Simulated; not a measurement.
# H$_{2}$: geometry relaxation

System: H$_{2}$.
Method: RKS PBE0-D4/def2-TZVP.

Figures and captions count atoms from 1; the log counts them from 0 in places.

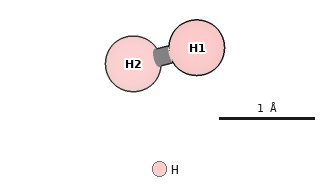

*The input geometry (ball-and-stick view, seen at a tilt; atoms are numbered from 1 in the order of the input).*

Bond lengths as drawn: H–H 0.75 Å.

The input:
```yaml
crystal:
  periodic: [false, false, false]
  atoms:
    - {symbol: H, position_ang: [2.105654, 0.875852, 1.809391]}
    - {symbol: H, position_ang: [2.486936, 1.219266, 2.353357]}
basis:
  gaussian: {orbitals: def2-TZVP}
hamiltonian: {xc: pbe0, dispersion: d4}
relax: {f_tol: 0.005, max_steps: 200}
```

Hardware: 2 CPU threads, shared host.

Run as:
```bash
dft run in.yaml --threads 2 --pin off --events-out ev --progress --plain --max-ram 4352MiB
```

Log:
```
Functional definition: PBE0
  name "PBE0"
  cite "Adamo & Barone, J. Chem. Phys. 110, 6158 (1999) doi:10.1063/1.478522"
  cite "Perdew, Burke & Ernzerhof, Phys. Rev. Lett. 77, 3865 (1996) doi:10.1103/PhysRevLett.77.3865"
  parent pbe
  parameter a = 0.25
  parameter kappa = 0.804
  parameter beta = 0.06672455060314922
  exchange = (1 - a)*pbe_x(kappa = kappa, mu = beta*pi^2/3) + a*exact_x
  correlation = pbe_c(beta = beta)
88 factors; their error is unknown
mean field evaluation 1: about -31.7047 eV, gradient 5.0e0 eV
mean field evaluation 2: about -31.7888 eV, gradient 7.3e-1 eV
mean field evaluation 4: about -31.7886 eV, gradient 6.0e-2 eV
mean field evaluation 8: about -31.7886 eV, gradient 1.7e-5 eV
mean field -31.78860107 eV, -1.1682095423 hartree, gradient 1.7e-5 eV, S^2 0.000000; 0 other end points of the search recorded, 0 dependent functions left out
the calculation of the forces begins
reference -31.78861694 eV, -1.1682101256 hartree; 1, 1 occupied and 11, 11 virtual orbitals, 88 factors
relax step   1: F+E_penalty+E_count = -31.79020819 eV  Δ(F+E_penalty+E_count) = +0.000e0 eV  max|allowed force component| = 4.404e-2 eV/Å  Δτ_max = 0.0000 Å  (15 SCF iters, accepted)
these checks for a lower state are left out or cut short: starts, cluster_reference, orbital_swaps, neighbouring_geometries, increment
88 factors; their error is unknown
mean field evaluation 16: about -31.7887 eV, gradient 7.1e-6 eV
mean field -31.78865272 eV, -1.1682114403 hartree, gradient 7.1e-6 eV, S^2 0.000000; 0 other end points of the search recorded, 0 dependent functions left out
the calculation of the forces begins
reference -31.78866858 eV, -1.1682120233 hartree; 1, 1 occupied and 11, 11 virtual orbitals, 88 factors
relax step   2: F+E_penalty+E_count = -31.79025927 eV  Δ(F+E_penalty+E_count) = -5.109e-5 eV  max|allowed force component| = 1.017e-3 eV/Å  Δτ_max = 0.0008 Å  (14 SCF iters, accepted)
88 factors; their error is unknown
mean field -31.78865272 eV, -1.1682114403 hartree, gradient 7.1e-6 eV, S^2 0.000000; 1 other end points of the search recorded, 0 dependent functions left out
the calculation of the forces begins
reference -31.78866858 eV, -1.1682120233 hartree; 1, 1 occupied and 11, 11 virtual orbitals, 88 factors
Total energy: -31.79027513 eV, -1.1682710630 hartree
Atom 0 at     2.106074     0.876230     1.809990 Å, force     0.000713     0.000642     0.001017 eV/Å
Atom 1 at     2.486516     1.218888     2.352758 Å, force    -0.000713    -0.000642    -0.001017 eV/Å
Dipole moment:     0.000000     0.000000     0.000000 e Å
```

Trajectory as extended XYZ (Å, eV, eV/Å), 2 frames, from step=1 to step=2:
```
2
Properties=species:S:1:pos:R:3:forces:R:3 step=1 energy=-31.79021
H     2.1057    0.8759    1.8094    0.0309   0.0278   0.0440
H     2.4869    1.2193    2.3534   -0.0309  -0.0278  -0.0440
2
Properties=species:S:1:pos:R:3:forces:R:3 step=2 energy=-31.79026
H     2.1061    0.8762    1.8100    0.0007   0.0006   0.0010
H     2.4865    1.2189    2.3528   -0.0007  -0.0006  -0.0010
```

Key numbers:

```json
{"quantity": "outcome", "value": "converged"}
{"quantity": "total energy", "value": "−31.7903 eV"}
{"quantity": "mean-field energy", "value": "−31.7887 eV"}
{"quantity": "dispersion energy", "value": "−0.0016 eV"}
{"quantity": "SCF solution under orbital rotations", "value": "stable"}
{"quantity": "largest force (length of the vector) at the end", "value": "0.001 eV/Å"}
{"quantity": "dipole moment", "value": "0.00 D"}
{"quantity": "peak memory", "value": "0.37 GiB"}
```

Cost: the PBE0-D4/def2-TZVP relaxation behind this (2 atoms in its input) took 0.15 s on 2 threads (processor not recorded). The program was a development build.
